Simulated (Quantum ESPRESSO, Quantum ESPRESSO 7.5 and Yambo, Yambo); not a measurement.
# A GW chain in Yambo: WS2 (2H monolayer)

Aim: the G0W0 gap of WS2 (2H monolayer) on PBE, step by step.

Calculated with Quantum ESPRESSO 7.5 and Yambo 5.3.0; PBE and many-body steps on it, plane waves.

**Experimental background.**

- Gap 2.72 eV: quasiparticle gap from STS in WS2 area away from isolated Mo atoms; STS; 87 K; monolayer on graphite (“Microscopic basis for the band engineering of Mo1−xWxS2-based heterojunction”, 2015, pmc:4595798).

- Gap 2.14 eV: transport (quasiparticle) gap of monolayer from electron and hole threshold voltage difference; ionic liquid gated FET transport; 240 K; monolayer (exfoliated monolayer on SiO2/Si covered by DEME-TFSI ionic liquid) (“Mono- and Bilayer WS2 Light-Emitting Transistors”, 2014, arxiv:1403.7551).

- Gap 2.73 eV: single-particle (quasiparticle) direct gap at K; two-photon photoluminescence excitation; monolayer (mechanically exfoliated monolayer) (“Exciton Binding Energy of Monolayer WS2”, 2014, arxiv:1403.5108).

- Gap 1.98 eV: optical gap, neutral A exciton emission from PL; photoluminescence, two-Lorentzian fit; 300 K; monolayer (CVD-grown n-type monolayer transferred to SiO2/Si, in air) on SiO2/Si (“All-optical reversible manipulation of exciton and trion emissions in monolayer WS2”, 2019, arxiv:1911.12936).

- Gap 1.97 eV: optical gap, A exciton PL peak; confocal photoluminescence; monolayer (as-grown CVD monolayer shell on sapphire) on sapphire (“Nanoscale Raman Characterization of a 2D Semiconductor Lateral Heterostructure Interface”, 2021, arxiv:2111.00135).

This is a selection; 30 further reports are not listed.

## 1. Starting point

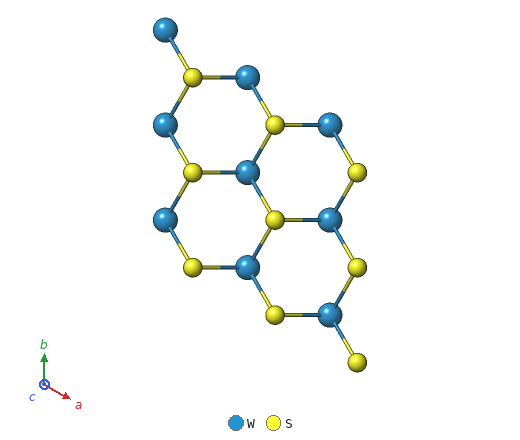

The starting structure, seen from above (tungsten blue, sulfur yellow). 3×3×1 cells are drawn.

The cell holds 3 atoms: 1 W and 2 S. Cell: a = 3.187 Å, b = 3.187 Å, c = 16.000 Å, α = 90.0°, β = 90.0°, γ = 120.0°. Vacuum lies along c.

The structure was relaxed with PBE. The runs that relaxed it are not among those shown. Spin-orbit coupling is left out unless a step names it.

## 2. Ground state

This step: Quantum ESPRESSO 7.5; DFT, PBE, plane waves, norm-conserving pseudopotentials.

The ground-state density comes first.

pw.in reads:

```
&control
  calculation = 'scf'
  prefix = 'x'
  outdir = 'o'
  pseudo_dir = 'pseudo'
/
&system
  ibrav = 0
  nat = 3
  ntyp = 2
  ecutwfc = 62.0
  nbnd = 18
  force_symmorphic = .true.
/
&electrons
  conv_thr = 1e-10
  electron_maxstep = 80
  mixing_beta = 0.5
/
ATOMIC_SPECIES
  W 183.84 W.upf
  S 32.06 S.upf
CELL_PARAMETERS angstrom
  3.1869316500 0.0000000000 0.0000000000
  -1.5934658250 2.7599637690 0.0000000000
  0.0000000000 0.0000000000 16.0000000000
ATOMIC_POSITIONS crystal
  W 0.3333333333 0.6666666667 0.5000000000
  S 0.6666666667 0.3333333333 0.5982131500
  S 0.6666666667 0.3333333333 0.4017868500
K_POINTS automatic
  12 12 1 0 0 0
```

Run with:

```bash
$ OMP_NUM_THREADS=1 mpirun -n 4 pw.x -nk 4 -in pw.in > pw.out
```

What it wrote:

```text
Program PWSCF v.7.5 starts

     This program is part of the open-source Quantum ESPRESSO suite
     for quantum simulation of materials; please cite
         "P. Giannozzi et al., J. Phys.:Condens. Matter 21 395502 (2009);
         "P. Giannozzi et al., J. Phys.:Condens. Matter 29 465901 (2017);
         "P. Giannozzi et al., J. Chem. Phys. 152 154105 (2020);
     in publications or presentations arising from this work. More details at
     Message from routine setup:
     using ibrav=0 with symmetry is DISCOURAGED, use correct ibrav instead

     G-vector sticks info

     bravais-lattice index     =            0
     lattice parameter (alat)  =       6.0224  a.u.
     unit-cell volume          =     949.7137 (a.u.)^3
     number of atoms/cell      =            3
     number of atomic types    =            2
     number of electrons       =        26.00
     number of Kohn-Sham states=           18
     kinetic-energy cutoff     =      62.0000  Ry
     charge density cutoff     =     248.0000  Ry
     scf convergence threshold =      1.0E-10
     mixing beta               =       0.5000
     number of iterations used =            8  plain     mixing
     Exchange-correlation= PBE
                           (   1   4   3   4   0   0   0)

     celldm(1)=   6.022428  celldm(2)=   0.000000  celldm(3)=   0.000000
     celldm(4)=   0.000000  celldm(5)=   0.000000  celldm(6)=   0.000000

     crystal axes: (cart. coord. in units of alat)
               a(1) = (   1.000000   0.000000   0.000000 )
               a(2) = (  -0.500000   0.866025   0.000000 )
               a(3) = (   0.000000   0.000000   5.020503 )

     reciprocal axes: (cart. coord. in units 2 pi/alat)
               b(1) = (  1.000000  0.577350 -0.000000 )
               b(2) = (  0.000000  1.154701  0.000000 )
               b(3) = (  0.000000 -0.000000  0.199183 )
     Pseudo is Norm-conserving + core correction, Zval = 14.0
     Generated using ONCVPSP code by D. R. Hamann
     Using radial grid of 1396 points,  8 beta functions with:
     Pseudo is Norm-conserving + core correction, Zval =  6.0
     Generated using ONCVPSP code by D. R. Hamann
     Using radial grid of 1146 points,  6 beta functions with:
     W                14.00   183.84000     W ( 1.00)
     S                 6.00    32.06000     S ( 1.00)

     12 Sym. Ops. (no inversion) found

   Cartesian axes

     site n.     atom                  positions (alat units)
         1        W      tau(   1) = (  -0.0000000   0.5773503   2.5102515  )
         2        S      tau(   2) = (   0.5000000   0.2886751   3.0033309  )
         3        S      tau(   3) = (   0.5000000   0.2886751   2.0171721  )

     number of k points=    19
                       cart. coord. in units 2pi/alat
        k(    1) = (   0.0000000   0.0000000   0.0000000), wk =   0.0138889
        k(    2) = (   0.0000000   0.0962250   0.0000000), wk =   0.0833333
        k(    3) = (   0.0000000   0.1924501   0.0000000), wk =   0.0833333
        k(    4) = (   0.0000000   0.2886751   0.0000000), wk =   0.0833333
        k(    5) = (   0.0000000   0.3849002   0.0000000), wk =   0.0833333
        k(    6) = (   0.0000000   0.4811252   0.0000000), wk =   0.0833333
        k(    7) = (   0.0000000  -0.5773503   0.0000000), wk =   0.0416667
        k(    8) = (   0.0833333   0.1443376   0.0000000), wk =   0.0833333
        k(    9) = (   0.0833333   0.2405626   0.0000000), wk =   0.1666667
        k(   10) = (   0.0833333   0.3367877   0.0000000), wk =   0.1666667
     [... 7 further rows ...]
        k(   18) = (   0.2500000   0.5292377   0.0000000), wk =   0.1666667
        k(   19) = (   0.3333333   0.5773503   0.0000000), wk =   0.0277778

     Dense  grid:    62407 G-vectors     FFT dimensions: (  32,  32, 160)

     Initial potential from superposition of free atoms

     starting charge      25.9994, renormalised to      26.0000
     Starting wfcs are   18 randomized atomic wfcs

     per-process dynamical memory:    55.6 Mb

     Self-consistent Calculation

     iteration #  1     ecut=    62.00 Ry     beta= 0.50

     Threshold (ethr) on eigenvalues was too large:
     Diagonalizing with lowered threshold

     total energy              =    -196.01583307 Ry
     estimated scf accuracy    <       0.09593104 Ry

     iteration #  2     ecut=    62.00 Ry     beta= 0.50

     total energy              =    -196.02491897 Ry
     estimated scf accuracy    <       0.02848977 Ry

     iteration #  3     ecut=    62.00 Ry     beta= 0.50

     total energy              =    -196.03042637 Ry
     estimated scf accuracy    <       0.03226892 Ry

     iteration #  4     ecut=    62.00 Ry     beta= 0.50

     total energy              =    -196.03453394 Ry
     estimated scf accuracy    <       0.00073608 Ry

     iteration #  5     ecut=    62.00 Ry     beta= 0.50

     total energy              =    -196.03468679 Ry
     estimated scf accuracy    <       0.00037181 Ry

     iteration #  6     ecut=    62.00 Ry     beta= 0.50

     total energy              =    -196.03472204 Ry
     estimated scf accuracy    <       0.00001532 Ry

     iteration #  7     ecut=    62.00 Ry     beta= 0.50

     total energy              =    -196.03472792 Ry
     estimated scf accuracy    <       0.00000195 Ry

     iteration #  8     ecut=    62.00 Ry     beta= 0.50

     total energy              =    -196.03472775 Ry
     estimated scf accuracy    <       0.00000071 Ry

     iteration #  9     ecut=    62.00 Ry     beta= 0.50

     total energy              =    -196.03472795 Ry
     estimated scf accuracy    <       0.00000009 Ry

     iteration # 10     ecut=    62.00 Ry     beta= 0.50

     total energy              =    -196.03472795 Ry
     estimated scf accuracy    <       0.00000002 Ry

     iteration # 11     ecut=    62.00 Ry     beta= 0.50

     total energy              =    -196.03472796 Ry
     estimated scf accuracy    <          1.2E-09 Ry

     iteration # 12     ecut=    62.00 Ry     beta= 0.50

     total energy              =    -196.03472796 Ry
     estimated scf accuracy    <          1.4E-10 Ry

     iteration # 13     ecut=    62.00 Ry     beta= 0.50

     End of self-consistent calculation

          k = 0.0000 0.0000 0.0000 (  7833 PWs)   bands (ev):

   -73.4103 -37.6401 -37.4887 -37.4887 -14.0833 -12.4619  -5.6711  -2.1900
    -2.1900  -1.4560  -0.9677  -0.9677   0.6068   3.5180   3.5180   3.6644
     3.6644   5.5754

          k = 0.0000 0.0962 0.0000 (  7843 PWs)   bands (ev):

   -73.4092 -37.6360 -37.5110 -37.4939 -13.9700 -12.4200  -5.5349  -2.4869
    -2.0792  -1.8552  -1.1459  -0.7682   0.5483   3.3897   3.4196   3.5639
     3.7293   5.8697

          k = 0.0000 0.1925 0.0000 (  7875 PWs)   bands (ev):

   -73.4063 -37.6251 -37.5716 -37.5080 -13.6472 -12.3011  -5.1676  -3.1748
    -2.4987  -1.7739  -1.5618  -0.7578   0.2854   3.0003   3.3467   3.4352
     4.2152   6.3520

          k = 0.0000 0.2887 0.0000 (  7885 PWs)   bands (ev):

     [... further k-points ...]

     highest occupied, lowest unoccupied level (ev):     0.6478    2.4591

!    total energy              =    -196.03472796 Ry
     estimated scf accuracy    <          3.8E-11 Ry

     The total energy is the sum of the following terms:
     one-electron contribution =    -783.52396975 Ry
     hartree contribution      =     392.45803994 Ry
     xc contribution           =     -45.87677084 Ry
     ewald contribution        =     240.90797269 Ry

     convergence has been achieved in  13 iterations

     XML data file, charge density, pseudopotentials, collected wavefunctions

=------------------------------------------------------------------------------=
   JOB DONE.
=------------------------------------------------------------------------------=
```

Elapsed: 13 s, on 4 MPI ranks of Arm Neoverse V2, shared host; peak memory 0.39 GiB; 53 s of CPU time.

Numbers from this step:

```
total energy               : -2667.1884 eV
gap                        : 1.811 eV
k of the valence top       : 0.3333, 0.3333, 0
k of the conduction bottom : 0.3333, 0.3333, 0
least direct gap           : 1.811 eV
```

The gap is direct, at (0.333, 0.333, 0.000).

## 3. Bands along the symmetry lines

The cheap functional maps the bands first; the places of the edges decide which points the dearer methods must see.

pw.in reads:

```
&control
  calculation = 'bands'
  prefix = 'x'
  outdir = 'o'
  pseudo_dir = 'pseudo'
/
&system
  ibrav = 0
  nat = 3
  ntyp = 2
  ecutwfc = 62.0
  nbnd = 19
  force_symmorphic = .true.
/
&electrons
  conv_thr = 1e-9
  electron_maxstep = 80
  diago_full_acc = .true.
  diago_thr_init = 5e-6
/
ATOMIC_SPECIES
  W 183.84 W.upf
  S 32.06 S.upf
CELL_PARAMETERS angstrom
  3.1869316500 0.0000000000 0.0000000000
  -1.5934658250 2.7599637690 0.0000000000
  0.0000000000 0.0000000000 16.0000000000
ATOMIC_POSITIONS crystal
  W 0.3333333333 0.6666666667 0.5000000000
  S 0.6666666667 0.3333333333 0.5982131500
  S 0.6666666667 0.3333333333 0.4017868500
K_POINTS crystal
  25
  0.00000000 0.00000000 0.00000000 1
  0.06250000 0.00000000 0.00000000 1
  0.12500000 0.00000000 0.00000000 1
  0.18750000 0.00000000 0.00000000 1
  0.25000000 0.00000000 0.00000000 1
  0.31250000 0.00000000 0.00000000 1
  0.37500000 0.00000000 0.00000000 1
  0.43750000 0.00000000 0.00000000 1
  0.50000000 0.00000000 0.00000000 1
  0.47916667 0.04166667 0.00000000 1
  0.45833333 0.08333333 0.00000000 1
  0.43750000 0.12500000 0.00000000 1
  0.41666666 0.16666666 0.00000000 1
  0.39583333 0.20833333 0.00000000 1
  0.37500000 0.25000000 0.00000000 1
  0.35416666 0.29166666 0.00000000 1
  0.33333333 0.33333333 0.00000000 1
  0.29166666 0.29166666 0.00000000 1
  0.25000000 0.25000000 0.00000000 1
  0.20833333 0.20833333 0.00000000 1
  0.16666666 0.16666666 0.00000000 1
  0.12500000 0.12500000 0.00000000 1
  0.08333333 0.08333333 0.00000000 1
  0.04166667 0.04166667 0.00000000 1
  0.00000000 0.00000000 0.00000000 1
```

What it wrote:

```text
[banner, memory and clock lines left out]
Program PWSCF v.7.5 starts

     Atomic positions and unit cell read from directory:
     o/x.save/

     Message from routine setup:
     using ibrav=0 with symmetry is DISCOURAGED, use correct ibrav instead

     G-vector sticks info

     bravais-lattice index     =            0
     lattice parameter (alat)  =       6.0224  a.u.
     unit-cell volume          =     949.7137 (a.u.)^3
     number of atoms/cell      =            3
     number of atomic types    =            2
     number of electrons       =        26.00
     number of Kohn-Sham states=           19
     kinetic-energy cutoff     =      62.0000  Ry
     charge density cutoff     =     248.0000  Ry
     Exchange-correlation= PBE
                           (   1   4   3   4   0   0   0)

     celldm(1)=   6.022428  celldm(2)=   0.000000  celldm(3)=   0.000000
     celldm(4)=   0.000000  celldm(5)=   0.000000  celldm(6)=   0.000000

     crystal axes: (cart. coord. in units of alat)
               a(1) = (   1.000000   0.000000   0.000000 )
               a(2) = (  -0.500000   0.866025   0.000000 )
               a(3) = (   0.000000   0.000000   5.020503 )

     reciprocal axes: (cart. coord. in units 2 pi/alat)
               b(1) = (  1.000000  0.577350 -0.000000 )
               b(2) = (  0.000000  1.154701  0.000000 )
               b(3) = (  0.000000 -0.000000  0.199183 )
     Pseudo is Norm-conserving + core correction, Zval = 14.0
     Generated using ONCVPSP code by D. R. Hamann
     Using radial grid of 1396 points,  8 beta functions with:
     Pseudo is Norm-conserving + core correction, Zval =  6.0
     Generated using ONCVPSP code by D. R. Hamann
     Using radial grid of 1146 points,  6 beta functions with:
     W                14.00   183.84000     W ( 1.00)
     S                 6.00    32.06000     S ( 1.00)

     12 Sym. Ops. (no inversion) found

   Cartesian axes

     site n.     atom                  positions (alat units)
         1        W      tau(   1) = (  -0.0000000   0.5773503   2.5102515  )
         2        S      tau(   2) = (   0.5000000   0.2886751   3.0033309  )
         3        S      tau(   3) = (   0.5000000   0.2886751   2.0171721  )

     number of k points=    25
                       cart. coord. in units 2pi/alat
        k(    1) = (   0.0000000   0.0000000   0.0000000), wk =   0.0800000
        k(    2) = (   0.0625000   0.0360844   0.0000000), wk =   0.0800000
        k(    3) = (   0.1250000   0.0721688   0.0000000), wk =   0.0800000
[...]
[... 13 further rows ...]
        k(   24) = (   0.0416667   0.0721688   0.0000000), wk =   0.0800000
        k(   25) = (   0.0000000   0.0000000   0.0000000), wk =   0.0800000

     Dense  grid:    62407 G-vectors     FFT dimensions: (  32,  32, 160)

     The potential is recalculated from file :
     o/x.save/charge-density

     Starting wfcs are   18 randomized atomic wfcs +    1 random wfcs

     Band Structure Calculation

     End of band structure calculation

          k = 0.0000 0.0000 0.0000 (  7833 PWs)   bands (ev):

   -73.4103 -37.6400 -37.4886 -37.4886 -14.0833 -12.4618  -5.6711  -2.1899
    -2.1899  -1.4559  -0.9676  -0.9676   0.6068   3.5180   3.5180   3.6644
     3.6644   5.5754   6.2014

          k = 0.0625 0.0361 0.0000 (  7839 PWs)   bands (ev):

   -73.4096 -37.6377 -37.5013 -37.4915 -14.0192 -12.4381  -5.5937  -2.3622
[...]
3.6407   5.7608   6.4073

          k = 0.1250 0.0722 0.0000 (  7867 PWs)   bands (ev):

[...]
3.9549   6.1011   6.4901

[...]
k = 0.0417 0.0722 0.0000 (  7841 PWs)   bands (ev):

[...]
3.6836   5.8107   6.2907

          k = 0.0000 0.0000 0.0000 (  7833 PWs)   bands (ev):

   -73.4103 -37.6400 -37.4886 -37.4886 -14.0833 -12.4618  -5.6711  -2.1899
    -2.1899  -1.4559  -0.9676  -0.9676   0.6068   3.5180   3.5180   3.6644
     3.6644   5.5754   6.2015

     XML data file, pseudopotentials, collected wavefunctions
```

It took 5.2 s on 4 MPI ranks; peak memory 0.29 GiB.

This step gave:

```yaml
gap: 1.811 eV
k_of_the_valence_top: 0.3333, 0.3333, 0
k_of_the_conduction_bottom: 0.3333, 0.3333, 0
least_direct_gap: 1.811 eV
```

The gap is 1.811 eV, as in the run before at this level.

Electronic bands along the path, in eV, zero at the top of the highest filled band:

```
point  band 10  band 11  band 12  band 13  band 14  band 15  band 16  band 17
    Γ    -2.10    -1.62    -1.62    -0.04     2.87     2.87     3.02     3.02
    M    -3.39    -2.12    -1.28    -0.92     2.84     3.28     4.03     4.69
    K    -3.88    -3.23    -2.37     0.00     1.81     3.33     4.01     5.49
    Γ    -2.10    -1.62    -1.62    -0.04     2.87     2.87     3.02     3.02
```

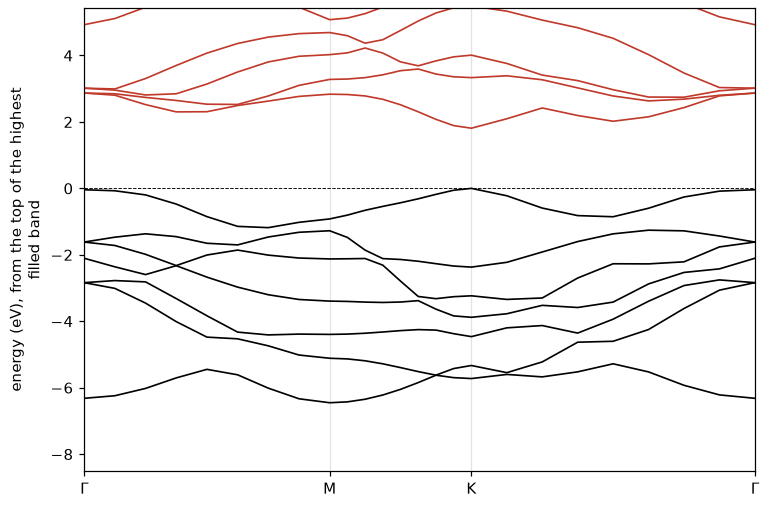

Electronic bands along the path; lines of filled and empty bands in two colours.

[end of part 1 of 3]

[Paths, hosts, dates, memory and timing lines, banners, echoed tables and standing remarks are left out of the program output.]

[Logs are printed without paths, hosts, clocks, repeated set-up lines and the standing remarks that a program may print on its own settings, such as how far it seeks lower states.]

[Runs of the session that timed out or met a known fault of the program may be left out.]

[Hosts, paths, dates, database ids (printed as entryN), source tags and the programs' standing remarks are cut or masked in the printed files.]
